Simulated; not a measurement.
# Formation energy of Li_i in Li₉S₃N

A Li interstitial, placed in a void with 8 neighbours (Li_i) in Li₉S₃N (Pm3̄m), in a supercell of 52 atoms, by LDA, at geometries from PBEsol. Formation energies are given with chemical potentials of the pure elements. For Li this is the Li-rich limit, where the defect costs the least; other conditions shift all charge states alike. Each straight piece belongs to one charge state, whose charge is the slope; dots mark the transition levels.

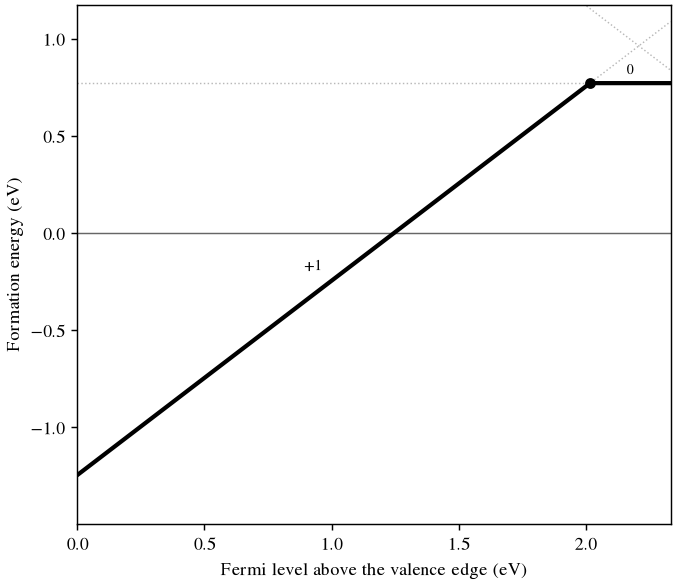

## Exercises

1. Which charge state is the lowest with the Fermi level 1.9 eV above the valence edge, and what does the defect cost there?
2. Where is the level ε(+1/0)?
3. Does it act as a donor or an acceptor when the Fermi level is in the middle of the gap?

## Answers

1. +1, at 0.65 eV.
2. 2.02 eV above the valence edge, which is 0.32 eV below the conduction edge.
3. As a donor: it is positively charged.

Where a line runs below zero the crystal would take up the defect until the Fermi level has moved. Charge states from +1 to −1 were run. Only this site was run; in some charge states another one may be lower. The corrections for finite cell size reach 0.29 eV. LDA gives a gap of 2.33 eV, probably less than the measured one, and it can misplace deep levels by several tenths of an eV. Whether Li₉S₃N takes this structure at room conditions isn't tested here.

Values given without a source come from calculations.

Wall times in the study that this comes from, which may hold more runs than are used here, all on 2 threads of Arm Neoverse V1, shared host:

| run | level | formula | atoms | charge | k-mesh | cutoff | wall time |
| --- | --- | --- | --- | --- | --- | --- | --- |
| SCF | LDA | Li37S12N4 | 53 | -1 | 1×1×1 | 420 eV | 5.2 s |
| SCF | LDA, spin-polarised | Li37S12N4 | 53 | 0 | 1×1×1 | 420 eV | 14 s |
| SCF | LDA | Li37S12N4 | 53 | +1 | 1×1×1 | 420 eV | 5 s |
| SCF | LDA | Li9S3N | 52 | 0 | 1×1×1 | 420 eV | 6.8 s |
| place-levels (post-processing) | LDA | Li37S12N4 | 53 | 0 | – | – | 0.27 s |

Each time is that of one step. Some steps read the files of earlier runs, which need not all be listed here.
